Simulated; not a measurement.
**TaC (Fm-3m): phonon-mediated transition temperature**

What Tc do the phonons of TaC (Fm-3m) give, and how does it depend on μ*? The cell shown first is a relaxed one, from steps not shown here.

Main program and level: unnamed code; DFT PBE, scalar-relativistic, plane waves, PseudoDojo norm-conserving pseudopotentials, in the first sound run; inputs show where later runs differ.

**What experiment says.**

For TaC (single crystal grown from Co flux, possibly slightly carbon deficient), “Superconductivity in centrosymmetric topological superconductor candidate TaC” (2021, arxiv:2102.02003) gives, by magnetic susceptibility: superconducting transition temperature (Tc from magnetic susceptibility onset construction at 20 Oe) 10.3 K.

Report form: the programs' logs are mostly left out.

### 1. The cell after earlier relaxation steps

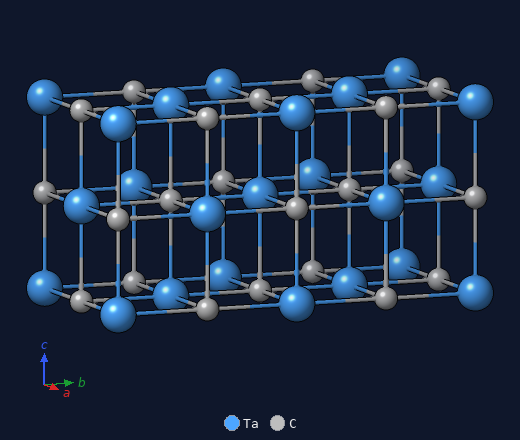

Start, viewed slightly off an axis; tantalum blue, carbon light grey. 1×2×1 cells are drawn. This picture shows the conventional cell, with its axes. Some periodic images of atoms are drawn too.

As a file:

```cif
data_structure
_symmetry_space_group_name_H-M 'P 1'
_symmetry_Int_Tables_number 1
_cell_length_a 3.1645
_cell_length_b 3.1645
_cell_length_c 3.1645
_cell_angle_alpha 60.000
_cell_angle_beta 60.000
_cell_angle_gamma 60.000
_cell_volume 22.41
loop_
_atom_site_label
_atom_site_type_symbol
_atom_site_fract_x
_atom_site_fract_y
_atom_site_fract_z
_atom_site_occupancy
Ta1 Ta 0.00000 0.00000 0.00000 1
C2 C 0.50000 0.50000 0.50000 1
```

### 2. Electron–phonon run: PseudoDojo files

The run that gives the couplings also evaluates McMillan's and Allen and Dynes's formulas and, where asked, the Eliashberg equations, over a range of μ*.

File input.yaml:

```yaml
crystal:
  lattice:
    - [0.0, 2.2376436779, 2.2376436779]
    - [2.2376436779, 0.0, 2.2376436779]
    - [2.2376436779, 2.2376436779, 0.0]
  atoms:
    - { symbol: Ta, position: [0.0, 0.0, 0.0] }
    - { symbol: C, position: [0.5, 0.5, 0.5] }
kpoints:
  mp_grid: { grid: [12, 12, 12] }
hamiltonian:
  xc: pbe
  pseudopotentials: { kind: nc, accuracy: standard }
scf:
  occupations: { method: methfessel_paxton, width: 0.2 }
output:
  eigenvalues: true
phonons:
  method: dfpt
  qmesh: [4, 4, 4]
  temperatures: { t_max: 1000, t_step: 50 }
  qpath:
    path:
      - [[0.0, 0.0, 0.0], [0.5, 0.0, 0.5], [0.625, 0.25, 0.625]]
      - [[0.375, 0.375, 0.75], [0.0, 0.0, 0.0], [0.5, 0.5, 0.5], [0.5, 0.25, 0.75], [0.5, 0.0, 0.5]]
    npoints: 6
  electrical_resistivity:
    mesh: [16, 16, 16]
    temperatures: [20.0, 50.0, 80.0, 100.0, 150.0, 200.0, 273.0, 300.0, 400.0, 500.0, 600.0, 800.0]
  superconductivity: { mesh: [16, 16, 16], eliashberg_equations: false }
```

Run with:

```bash
> dft run input.yaml --threads 16 --pin off --max-ram 92160MiB --backend cuda --events-out ev --progress --plain --runs-dir out --max-vram 78GiB
```

The job ended after 24 s (1 × NVIDIA GB200 with 16 threads of Arm Neoverse V2, shared host; peak memory 4.1 GiB; 2.9 min of CPU time).

Numbers from this step:

```yaml
volume_per_atom: 11.20 Å³/atom
metallic_on_mesh: yes
gap_on_the_k_mesh: 0 eV
zero_point_energy: 0.1347 eV/cell
share_of_imaginary_modes_in_the_plain_interpolation_between_solved_wavevectors: 0
highest_frequency_solved_or_plainly_interpolated: 648.3 cm⁻¹
debye_temperature_second_moment: 801 K
resistivity_at_300_k: 16.29 μΩ cm
coupling_constant_lambda: 0.7942
density_of_states_at_the_fermi_level: 0.3143 states/eV a spin and cell
log_mean_phonon_energy_omega_log: 21.42 meV
transport_coupling_constant_lambda_tr: 1.048, 1.048, 1.048 (xx, yy, zz)
drude_plasma_energy: 8.169, 8.169, 8.169 eV (xx, yy, zz)
resistivity_times_mean_free_path: 7.085, 7.085, 7.085 × 10⁻¹⁶ Ω m² (xx, yy, zz)
second_moment_phonon_energy_omega: 37.72 meV
coupling_lambda_by_branch: 0.282, 0.176, 0.16, 0.0552, 0.0543, 0.0665 (branches by rank of frequency)
```

Transition temperatures:

```
  μ*  McMillan Tc (K)  Allen–Dynes Tc (K)
0.08               13                13.8
 0.1             11.5                12.1
0.12             9.97                10.5
0.13             9.25                9.68
0.14             8.54                8.92
0.16              7.2                7.49
 0.2              4.8                4.97
```

### 3. Coupling and resistivity: finite displacements

Finite displacements in a supercell are the other road to force constants and couplings; here with the base functional.

This step: DFT PBE, scalar-relativistic, plane waves, PAW; PAW set soft_1.

input.yaml, as its differences from that of step 2:

```diff
@@ -2,5 +2,5 @@
   lattice:
-    - [0.0, 2.2376436779, 2.2376436779]
-    - [2.2376436779, 0.0, 2.2376436779]
-    - [2.2376436779, 2.2376436779, 0.0]
+    - [0.0, 2.2378791417, 2.2378791417]
+    - [2.2378791417, 0.0, 2.2378791417]
+    - [2.2378791417, 2.2378791417, 0.0]
   atoms:
@@ -12,3 +12,3 @@
   xc: pbe
-  pseudopotentials: { kind: nc, accuracy: standard }
+  pseudopotentials: { kind: paw, paw: { folder: soft_1 } }
 scf:
@@ -18,4 +18,4 @@
 phonons:
-  method: dfpt
-  qmesh: [4, 4, 4]
+  method: fd
+  supercell: [4, 4, 4]
   temperatures: { t_max: 1000, t_step: 50 }
```

The job ended after 27 s (1 × NVIDIA GB200 with 16 threads; peak memory 3.9 GiB).

Numbers from this step:

```yaml
volume_per_atom: 11.21 Å³/atom
zero_point_energy: 0.1349 eV/cell
highest_frequency_solved_or_plainly_interpolated: 649 cm⁻¹
debye_temperature_second_moment: 802 K
resistivity_at_300_k: 16.2 μΩ cm
coupling_constant_lambda: 0.791
density_of_states_at_the_fermi_level: 0.3142 states/eV a spin and cell
log_mean_phonon_energy_omega_log: 21.5 meV
transport_coupling_constant_lambda_tr: 1.043, 1.043, 1.043 (xx, yy, zz)
drude_plasma_energy: 8.168, 8.168, 8.168 eV (xx, yy, zz)
resistivity_times_mean_free_path: 7.088, 7.088, 7.088 × 10⁻¹⁶ Ω m² (xx, yy, zz)
second_moment_phonon_energy_omega: 37.81 meV
coupling_lambda_by_branch: 0.28, 0.176, 0.16, 0.0552, 0.0542, 0.0662 (branches by rank of frequency)
```

Transition temperatures:

```
  μ*  McMillan Tc (K)  Allen–Dynes Tc (K)
0.08               13                13.8
 0.1             11.4                  12
0.12             9.92                10.4
0.13             9.19                9.62
0.14             8.49                8.87
0.16             7.14                7.43
 0.2             4.75                4.92
```

### 4. Coupling and resistivity: spin–orbit coupling

Spin–orbit coupling splits bands near the Fermi level of heavy elements; the run uses the base functional.

This step: DFT PBE, spin-orbit coupling, plane waves, PAW; PAW set soft_1.

input.yaml, as its differences from that of step 3:

```diff
@@ -12,3 +12,3 @@
   xc: pbe
-  pseudopotentials: { kind: paw, paw: { folder: soft_1 } }
+  pseudopotentials: { kind: paw_fr, paw: { folder: soft_1 } }
 scf:
@@ -17,5 +17,8 @@
   eigenvalues: true
+magnetization:
+  noncollinear: true
+  spin_orbit: true
 phonons:
-  method: fd
-  supercell: [4, 4, 4]
+  method: dfpt
+  qmesh: [4, 4, 4]
   temperatures: { t_max: 1000, t_step: 50 }
```

The job ended after 50 s (1 × NVIDIA GB200 with 16 threads; peak memory 11 GiB).

Numbers from this step:

| Quantity | Value |
| --- | --- |
| zero-point energy | 0.1343 eV/cell |
| highest frequency, solved or plainly interpolated | 645.8 cm⁻¹ |
| Debye temperature (second moment) | 799 K |
| resistivity at 300 K | 17.16 μΩ cm |
| coupling constant λ | 0.8082 |
| density of states at the Fermi level | 0.3138 states/eV a spin and cell |
| log mean phonon energy ħω_log | 21.23 meV |
| transport coupling constant λ_tr | 1.071, 1.071, 1.071 (xx, yy, zz) |
| Drude plasma energy | 8.061, 8.061, 8.061 eV (xx, yy, zz) |
| resistivity times mean free path | 7.203, 7.203, 7.203 × 10⁻¹⁶ Ω m² (xx, yy, zz) |
| second-moment phonon energy ħω₂ | 37.50 meV |
| coupling λ by branch | 0.289, 0.179, 0.163, 0.055, 0.0548, 0.0679 (branches by rank of frequency) |

Transition temperatures:

```
  μ*  McMillan Tc (K)  Allen–Dynes Tc (K)
0.08             13.4                14.2
 0.1             11.8                12.4
0.12             10.3                10.8
0.13             9.56                  10
0.14             8.85                9.25
0.16             7.49                7.81
 0.2             5.07                5.25
```

The Eliashberg function α²F has structure finer than the step of the table below, so its rows give means over 5 meV, whole bins alone (the curve runs from 0.322 to 82.1 meV). Peaks (meV: height): α²F 12.6: 0.625, 19.0: 0.728, 74.4: 1.10, 76.3: 0.654; α²F tr 13.2: 0.952, 19.0: 0.907, 74.4: 1.31, 76.3: 0.746.

Eliashberg function α²F against phonon energy; means over each step:

```
phonon energy (meV)     α²F   α²F tr
                  5  7.6e-4   2.2e-4
                 10   0.141    0.201
                 15   0.484    0.711
                 20   0.343    0.416
                 25       0        0
                 30       0        0
                 35       0        0
                 40       0        0
                 45       0        0
                 50       0        0
                 55       0        0
                 60       0        0
                 65  0.0123  0.00740
                 70   0.355    0.321
                 75   0.675    0.773
```

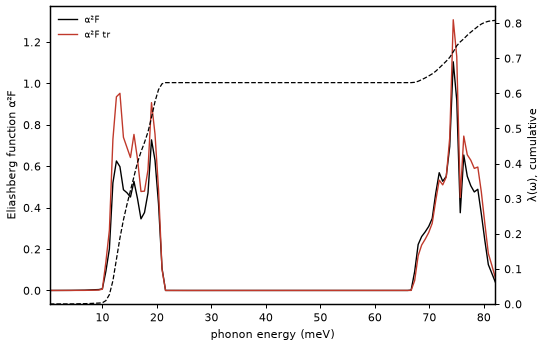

Eliashberg function α²F against phonon energy. The dashed line is the running λ.

The Eliashberg function α²F has structure finer than the step of the table below, so its rows give means over 5 meV, whole bins alone (the curve runs from 0.322 to 82.1 meV). Peaks (meV: height): α²F 12.6: 0.625, 19.0: 0.728, 74.4: 1.10, 76.3: 0.654; Ta 12.6: 0.623, 19.0: 0.722; C 74.4: 1.10, 76.3: 0.652.

Table of Eliashberg function α²F by phonon energy; means over each step:

```
phonon energy (meV)     α²F       Ta        C
                  5  7.6e-4   7.2e-4   3.4e-5
                 10   0.141    0.140   5.6e-4
                 15   0.484    0.481  0.00268
                 20   0.343    0.340  0.00261
                 25       0        0        0
                 30       0        0        0
                 35       0        0        0
                 40       0        0        0
                 45       0        0        0
                 50       0        0        0
                 55       0        0        0
                 60       0        0        0
                 65  0.0123   6.2e-4   0.0117
                 70   0.355  0.00764    0.348
                 75   0.675  0.00391    0.671
```

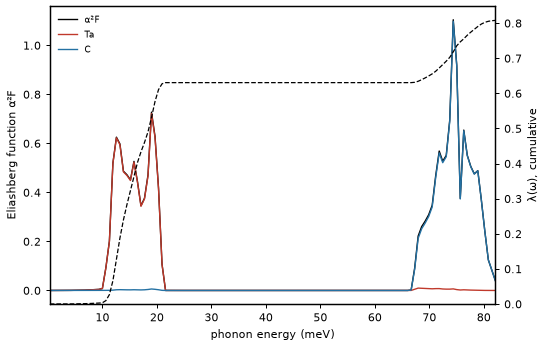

Eliashberg function α²F, plotted against phonon energy. The dashed line is the running λ.

### 5. Results

```
meshes                        : q 4×4×4, k 12×12×12, scattering 16×16×16
coupling constant λ           : 0.808
log mean phonon energy ħω_log : 21.2 meV
Allen–Dynes Tc at μ* = 0.1    : 12.4 K
Allen–Dynes Tc at μ* = 0.13   : 10 K
```

In words: In the last run (PBE, spin–orbit coupling, q 4×4×4, k 12×12×12, scattering 16×16×16), with λ = 0.81 and ħω_log = 21.2 meV, Tc at μ* = 0.13 is 9.6 K by McMillan's formula and 10 K by Allen and Dynes's. Allen and Dynes's formula meets the measured 10.3 K at μ* near 0.13. Raising μ* from 0.10 to 0.16 lowers the Allen–Dynes value from 12 to 7.8 K. By the run's own test λ is not converged in the fine mesh: it moves by 4 % between the two finest. The run's transport test calls it not converged in the mesh; ρ(300 K) moves by 5 % in the component that moves most. λ of these runs moves by 2 to 4 % between their two finest meshes, and Tc by more, so small gaps between the runs or to the measured value rank nothing. Over the runs, λ takes the values 0.794, 0.791 and 0.808, in the order shown. μ* is a typed number, phonons are harmonic, and spin fluctuations are left out; at μ* = 0.13 McMillan's formula turns 1 % in λ into about 2.3 % in Tc.

Computed beside measured:

| quantity | measured | Allen–Dynes, PBE, q 4×4×4, fine 16×16×16, PseudoDojo files | Allen–Dynes, PBE, q 4×4×4, fine 16×16×16, displacements | Allen–Dynes, PBE SOC, q 4×4×4, fine 16×16×16 |
| --- | --- | --- | --- | --- |
| superconducting transition temperature (μ* = 0.13) (kelvin) | 10.3 | 9.68 (-6.0 %) | 9.62 (-6.6 %) | 10.00 (-2.9 %) |

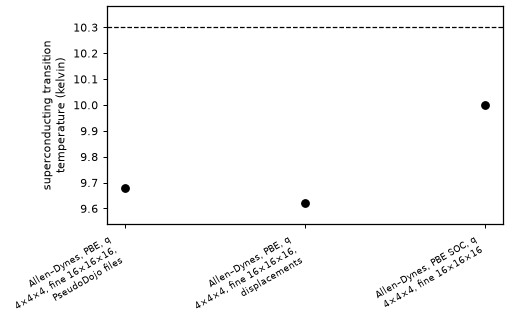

The superconducting transition temperature by level; the dashed line is the measured value.

Measured values from arxiv:2102.02003 (2021).

**Verdict.** For the superconducting transition temperature, of the levels listed nearest comes Allen–Dynes, PBE SOC, q 4×4×4, fine 16×16×16 (-2.9 %, good agreement) and farthest Allen–Dynes, PBE, q 4×4×4, fine 16×16×16, displacements (-6.6 %, good agreement). Limits of convergence are named above.

[Logs are printed without paths, hosts, clocks, repeated set-up lines and the standing remarks that a program may print on its own settings, such as how far it seeks lower states.]

[Hosts, paths, dates, database ids (printed as entryN), source tags and the programs' standing remarks are cut or masked in the printed files.]
